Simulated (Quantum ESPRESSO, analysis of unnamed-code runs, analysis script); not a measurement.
## V_O in SnO2 (P4_2/mnm): levels and formation energies (Quantum ESPRESSO)

At which Fermi levels does V_O in SnO2 (P4_2/mnm) change its charge? Model: a cell of 36 host atoms with 1 O taken out.

Main program and level: Quantum ESPRESSO 7.5; Quantum ESPRESSO plane-wave DFT, PBEsol, GBRV 1.5 PBEsol potentials.

## (1) Set-up

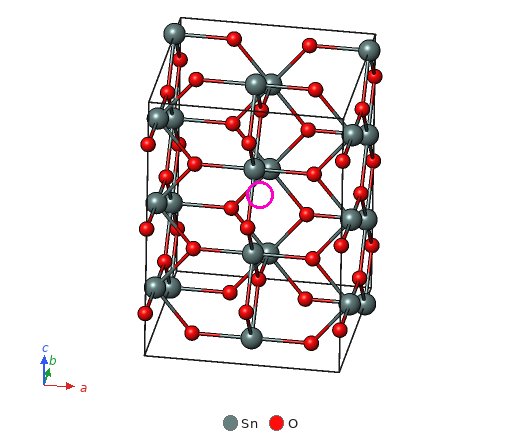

The cell as given, slightly off an axis (tin teal, oxygen red). A ring marks the centre wherever it is empty. Some periodic images of atoms are drawn too.

The cell holds 35 atoms: 12 Sn and 23 O. Its edges and angles: a = 6.749 Å, b = 6.749 Å, c = 9.642 Å, α = 90.0°, β = 90.0°, γ = 90.0°. It derives from SnO2 (space group P4_2/mnm). Nearest the centre at fractional (0.500, 0.694, 0.500): Sn14 at 2.07 Å, Sn16 at 2.07 Å, Sn27 at 2.07 Å, O18 at 2.61 Å, O20 at 2.93 Å, O23 at 2.93 Å, O32 at 2.93 Å, O35 at 2.93 Å.

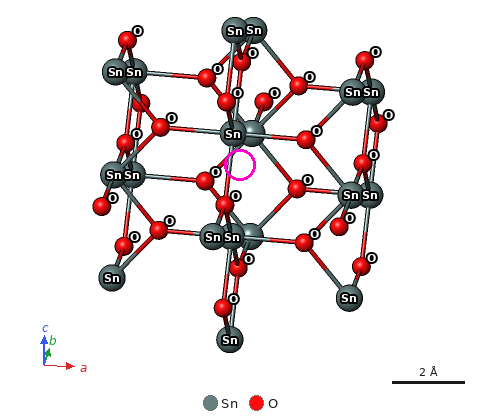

The atoms within 5 Å of the centre. A ring marks the centre wherever it is empty.

As a file:

```xyz
35
Lattice="4.7726 4.7726 0.0000 -4.7726 4.7726 0.0000 0.0000 0.0000 9.6416" Properties=species:S:1:pos:R:3 pbc="T T T"
Sn   -2.3863    2.3863    1.6069
Sn    2.3863    2.3863    1.6069
Sn    0.0000    0.0000    0.0000
Sn    0.0000    4.7726    0.0000
O    -3.8481    3.8481    1.6069
O     0.9244    3.8481    1.6069
O    -0.9244    0.9244    1.6069
O    -0.9244    5.6970    1.6069
O     1.4618    1.4618    0.0000
O     1.4618    6.2344    0.0000
O    -1.4618    3.3107    0.0000
O     3.3107    3.3107    0.0000
Sn   -2.3863    2.3863    4.8208
Sn    2.3863    2.3863    4.8208
Sn    0.0000    0.0000    3.2139
Sn    0.0000    4.7726    3.2139
O    -3.8481    3.8481    4.8208
O     0.9244    3.8481    4.8208
O    -0.9244    0.9244    4.8208
O     1.4618    1.4618    3.2139
O     1.4618    6.2344    3.2139
O    -1.4618    3.3107    3.2139
O     3.3107    3.3107    3.2139
Sn   -2.3863    2.3863    8.0347
Sn    2.3863    2.3863    8.0347
Sn    0.0000    0.0000    6.4278
Sn    0.0000    4.7726    6.4278
O    -3.8481    3.8481    8.0347
O     0.9244    3.8481    8.0347
O    -0.9244    0.9244    8.0347
O    -0.9244    5.6970    8.0347
O     1.4618    1.4618    6.4278
O     1.4618    6.2344    6.4278
O    -1.4618    3.3107    6.4278
O     3.3107    3.3107    6.4278
```

Known beforehand: the electronic dielectric constant, (4.58, 4.58, 4.84) along x, y and z, and the static one, (13.34, 13.34, 10.15) along x, y and z, from a response run on this crystal (DFPT, PBEsol, ph.x of Quantum ESPRESSO) at that run's own cell.

The cell's shortest repeat is 6.7 Å.

## (2) Quantum ESPRESSO: the charge states

Each charge needs its own total energy at its own relaxed structure. These runs start from structures relaxed at a lower cutoff in the same cell. A uniform background keeps charged cells neutral.

Method: Quantum ESPRESSO plane-wave DFT, PBEsol, GBRV 1.5 PBEsol potentials. One state in full; the table below says how the others differ.

pw.in reads:

```
&CONTROL
  calculation = 'relax'
  prefix = 'pwscf'
  outdir = './tmp'
  pseudo_dir = './pseudo'
  tprnfor = .true.
  disk_io = 'low'
  nstep = 70
  forc_conv_thr = 0.00097
  etot_conv_thr = 0.0001
/
&SYSTEM
  ibrav = 0
  nat = 35
  ntyp = 2
  ecutwfc = 40
  ecutrho = 324
  nbnd = 156
  occupations = 'fixed'
  tot_charge = 2
  nosym = .true.
/
&ELECTRONS
  conv_thr = 4d-08
  electron_maxstep = 100
  mixing_beta = 0.5
/
&IONS
  ion_dynamics = 'bfgs'
/
ATOMIC_SPECIES
Sn   118.7100 sn_pbesol_v1.4.uspp.F.UPF
O     15.9990 o_pbesol_v1.2.uspp.F.UPF
CELL_PARAMETERS angstrom
   4.7725549176    4.7725549176    0.0000000000
  -4.7725549176    4.7725549176    0.0000000000
   0.0000000000    0.0000000000    9.6416253861
ATOMIC_POSITIONS crystal
Sn    -0.0008248573    0.5026860615    0.1655417174
Sn     0.4990337817   -0.0099498755    0.1652907484
[... 11 atom lines left out ...]
Sn     0.4993757569    0.0404897119    0.4998235940
[... 1 atom line left out ...]
Sn     0.4994069128    0.4840733402    0.3161979969
[... 1 atom line left out ...]
O      0.5015013837    0.3426861183    0.4998593110
[... 1 atom line left out ...]
O      0.3099363805   -0.0013721698    0.3385728452
O      0.8003612165    0.5094610543    0.3350939162
O      0.1984135790    0.5036783985    0.3349438676
O      0.6879806406   -0.0069766977    0.3387362505
[... 3 atom lines left out ...]
Sn     0.4994659834    0.4848781535    0.6832316546
[... 4 atom lines left out ...]
O      0.3099848826   -0.0012418748    0.6611279876
O      0.8004503601    0.5092451909    0.6645789819
O      0.1982452066    0.5042321086    0.6645249005
O      0.6880593514   -0.0070152533    0.6606670937
K_POINTS crystal
1
0.25 0.25 0.25 1.0
```

pp_potential.in reads:

```
&INPUTPP
  prefix = 'pwscf'
  outdir = './tmp'
  filplot = 'potential.dat'
  plot_num = 11
/
&PLOT
  nfile = 1
  filepp(1) = 'potential.dat'
  iflag = 3
  output_format = 6
  fileout = 'potential.cube'
/
```

Launch:

```console
$ OMP_NUM_THREADS=1 mpirun -n 4 pw.x -in pw.in > pw.out
$ OMP_NUM_THREADS=1 mpirun -n 4 pp.x -in pp_potential.in > pp_potential.out
```

Log:

```text
[shortened: banners, details of potentials and solvers, and blank lines are left out]
     one sub-group per band group will be used
     scalapack distributed-memory algorithm (size of sub-group:  2*  2 procs)
     bravais-lattice index     =            0
     lattice parameter (alat)  =      12.7545  a.u.
     unit-cell volume          =    2964.0035 (a.u.)^3
     number of atoms/cell      =           35
     number of atomic types    =            2
     number of electrons       =       304.00
     number of Kohn-Sham states=          156
     kinetic-energy cutoff     =      40.0000  Ry
     charge density cutoff     =     324.0000  Ry
     scf convergence threshold =      4.0E-08
     mixing beta               =       0.5000
     number of iterations used =            8  plain     mixing
     energy convergence thresh.=      1.0E-04
     force convergence thresh. =      9.7E-04
     Exchange-correlation= SLA  PW   PSX  PSC
                           (   1   4  10   8   0   0   0)
     nstep                     =           70
     crystal axes: (cart. coord. in units of alat)
               a(1) = (   0.707107   0.707107   0.000000 )
               a(2) = (  -0.707107   0.707107   0.000000 )
               a(3) = (   0.000000   0.000000   1.428513 )
     PseudoPot. # 1 for Sn read from file:
     sn_pbesol_v1.4.uspp.F.UPF
     Pseudo is Ultrasoft + core correction, Zval = 14.0
[...]
PseudoPot. # 2 for O  read from file:
     o_pbesol_v1.2.uspp.F.UPF
     Pseudo is Ultrasoft + core correction, Zval =  6.0
[...]
atomic species   valence    mass     pseudopotential
     Sn               14.00   118.71000     Sn( 1.00)
[...]
k = 0.0000 0.3536 0.1750 ( 12665 PWs)   bands (ev):
   -12.5811 -12.2634 -12.1875 -12.1021 -12.0823 -12.0258 -11.7859 -11.7260
[...]
highest occupied, lowest unoccupied level (ev):     8.6518   10.7208
!    total energy              =   -2650.55204649 Ry
     estimated scf accuracy    <          6.3E-09 Ry
[...]
convergence has been achieved in  13 iterations
     Forces acting on atoms (cartesian axes, Ry/au):
     atom    1 type  1   force =     0.00016412    0.00017708   -0.00087338
[...]
Total force =     0.007372     Total SCF correction =     0.000310
[...]
number of scf cycles    =   1
     number of bfgs steps    =   0
     energy             new  =   -2650.5520464910 Ry
     new trust radius        =       0.0027220743 bohr
[...]
ATOMIC_POSITIONS (crystal)
Sn              -0.0008059414        0.5026867796        0.1654937821
[...]
Self-consistent Calculation
[...]
k = 0.0000 0.3536 0.1750 ( 12665 PWs)   bands (ev):
   -12.5778 -12.2636 -12.1861 -12.1017 -12.0791 -12.0234 -11.7860 -11.7240
[...]
highest occupied, lowest unoccupied level (ev):     8.6481   10.7299
!    total energy              =   -2650.55212150 Ry
[...]
convergence has been achieved in   7 iterations
     Forces acting on atoms (cartesian axes, Ry/au):
     atom    1 type  1   force =    -0.00000896    0.00008724    0.00040019
[...]
Total force =     0.003804     Total SCF correction =     0.000051
[...]
bfgs converged in   3 scf cycles and   2 bfgs steps
[...]
End of BFGS Geometry Optimization
     Final energy             =   -2650.5521215042 Ry
[...]
ATOMIC_POSITIONS (crystal)
Sn              -0.0007840912        0.5026907246        0.1654915667
[...]
JOB DONE.
```

Wall time 1.8 min (4 MPI ranks of Arm Neoverse V1, shared host); peak memory 1.4 GiB.

The runs, on 4 MPI ranks of Arm Neoverse V1, shared host:

| charge | moment held (μB) | k-points | occupations | outcome | force calls | largest force component (eV/Å) | time |
| --- | --- | --- | --- | --- | --- | --- | --- |
| +2 | no spin | one point at (¼, ¼, ¼) | fixed | converged | 3 | 0.024 | 1.8 min |
| 0 | no spin | one point at (¼, ¼, ¼) | fixed | converged | 3 | 0.025 | 1.8 min |
| +1 | 1 | one point at (¼, ¼, ¼) | fixed | converged | 3 | 0.019 | 3.5 min |

## (3) Corrections and levels

A charged cell interacts with its periodic copies and the background. The energy of a point charge, screened by the host's static dielectric constant, removes the leading part. The potential at far atoms (Gaussian weight of 0.7 Å), less the host's and less the model's, gives a shift, which enters times the charge.

The host is the defect-free supercell at the same k-points; band edges come from the unit cell, dense mesh. Chemical potentials: O (O2 molecule) and Sn (alpha-Sn (diamond)), in the same program.

Quantum ESPRESSO, by state, in eV:

| charge | moment (μB) | energy over the host, electrons at the valence top | point-charge term | shift at far sites | its spread | correction |
| --- | --- | --- | --- | --- | --- | --- |
| +2 | 0 | 438.073 | 0.801 | -0.214 | 0.306 | 0.373 |
| 0 | 0 | 440.569 | 0.000 | -0.135 | 0.045 | 0.000 |
| +1 | 1 | 439.444 | 0.200 | -0.178 | 0.146 | 0.023 |

Potentials at atomic sites for charge +2, some of the atoms:

| atom | distance from the model charge, at the starting site (Å) | potential less the host's (eV) | point-charge model (eV) |
| --- | --- | --- | --- |
| Sn27 | 2.262 | -0.692 | -0.214 |
| Sn14 | 2.340 | -0.609 | -0.371 |
| O35 | 2.844 | -0.190 | -0.101 |
| O33 | 2.859 | -0.104 | -0.094 |
| O32 | 2.880 | -0.196 | -0.094 |
| O20 | 2.881 | -0.198 | -0.094 |
| O31 | 3.220 | -0.706 | 0.152 |
| O17 | 3.438 | -0.034 | -0.187 |
| Sn25 | 3.795 | -0.075 | 0.196 |
| O29 | 4.235 | -0.805 | 0.217 |
| Sn26 | 4.259 | 0.085 | 0.034 |
| O28 | 4.703 | 0.094 | 0.219 |
| O19 | 4.745 | -0.028 | -0.036 |
| Sn1 | 4.839 | 0.095 | 0.229 |
| O12 | 5.374 | 0.064 | 0.314 |
| O10 | 5.395 | 0.037 | 0.315 |
| O30 | 5.714 | 0.209 | 0.247 |
| Sn3 | 6.237 | 0.245 | 0.326 |

Levels between the charges obtained, the lowest state of each, in eV from the valence top:

| level | corrected | uncorrected |
| --- | --- | --- |
| (+2/+1) | 1.020 | 1.371 |
| (+1/0) | 1.103 | 1.126 |

Limit set by the element alone; other compounds of these elements are not counted. Chemical potentials from the elements' reference states: O 0.00 eV, Sn -5.26 eV. Formation energy by charge state (O-rich; gap 0.90 eV):

| charge | at valence top (eV) | at conduction bottom (eV) | correction included (eV) |
| --- | --- | --- | --- |
| +2 | 2.00 | 3.81 | 0.37 |
| +1 | 3.02 | 3.92 | 0.02 |
| 0 | 4.12 | 4.12 | 0.00 |

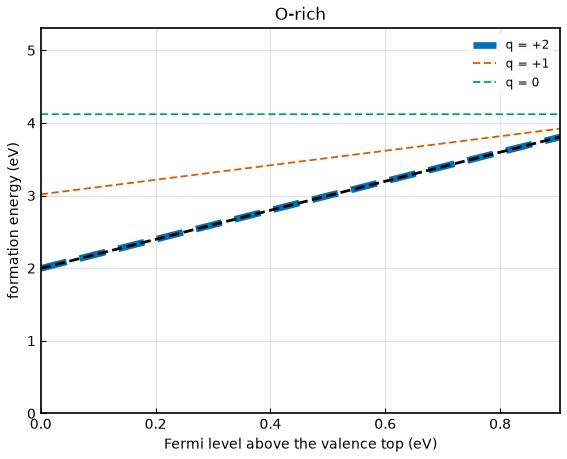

Formation energy against Fermi level; the thick line follows the lowest charge state.

Limit set by the element alone; other compounds of these elements are not counted. Chemical potentials from the elements' reference states: Sn 0.00 eV, O -2.63 eV. Formation energies (Sn-rich), with the Fermi level at the valence top and at the conduction bottom (gap 0.90 eV):

| charge | at valence top (eV) | at conduction bottom (eV) | correction included (eV) |
| --- | --- | --- | --- |
| +2 | -0.64 | 1.17 | 0.37 |
| +1 | 0.38 | 1.29 | 0.02 |
| 0 | 1.49 | 1.49 | 0.00 |

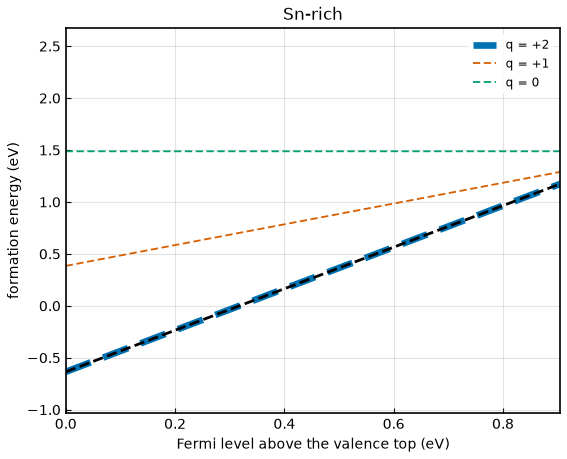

Formation energy against Fermi level; the thick line follows the lowest charge state.

## (4) What came out

| Quantity | Value |
| --- | --- |
| gap of the host | 0.90 eV |
| formation energy at charge plus 2, Fermi level at the valence top, the exchanged atoms from their elements | 2.00 eV |

With Quantum ESPRESSO, V_O has no stable level inside the gap between charges 0 and +2 (the lowest state changes at (+2/+1) 1.02 and (+1/0) 1.10 eV), in a gap of 0.90 eV. The largest correction, 0.373 eV at charge +2, is 0.801 eV from the point charge and -0.428 eV from the shift. Of the steps between neighbouring charges, (+2/+1) (1.02 eV) and (+1/0) (1.10 eV) lie outside the gap. Where such a step puts a carrier into a host band, it costs more at these k-points than at the band edge (no band-filling term is applied), and its value means little; where the carrier stays bound, the too small gap or a large relaxation puts the step outside. At charge 0 the highest filled level, taken at these k-points, reaches the height of the host's conduction bottom or passes it, so a bound state there is at best a resonance with the band. The potential shift scatters over the far sites; times the charge that is up to 0.61 eV, a measure of how far the corrections hold. Under Sn-rich conditions the lowest formation energy of the charges run is negative for Fermi levels from 0.00 to 0.32 eV. The elemental reference is the O2 molecule, taken at 0 K, with no correction of the binding and no zero-point energy. Keep in mind: one k-point off the zone centre stands for the whole zone; periodic copies of the defect are only 6.7 Å apart; the host was not tested for a distortion of lower energy; PBEsol makes the gap too small and tends to spread out bound carriers; spin–orbit coupling, which can matter with heavy atoms, is left out.

[Logs are printed without paths, hosts, clocks, repeated set-up lines and the standing remarks that a program may print on its own settings, such as how far it seeks lower states.]

[Hosts, paths, dates, database ids (printed as entryN), source tags and the programs' standing remarks are cut or masked in the printed files.]

[Where a table of states has a column of steps, it counts the stored structures, which are thinned; the runs took as many ionic steps or more.]

[For some hosts the program warned that the k-mesh of the response run may be too coarse for force constants and the static dielectric constant; such warnings are not shown here.]
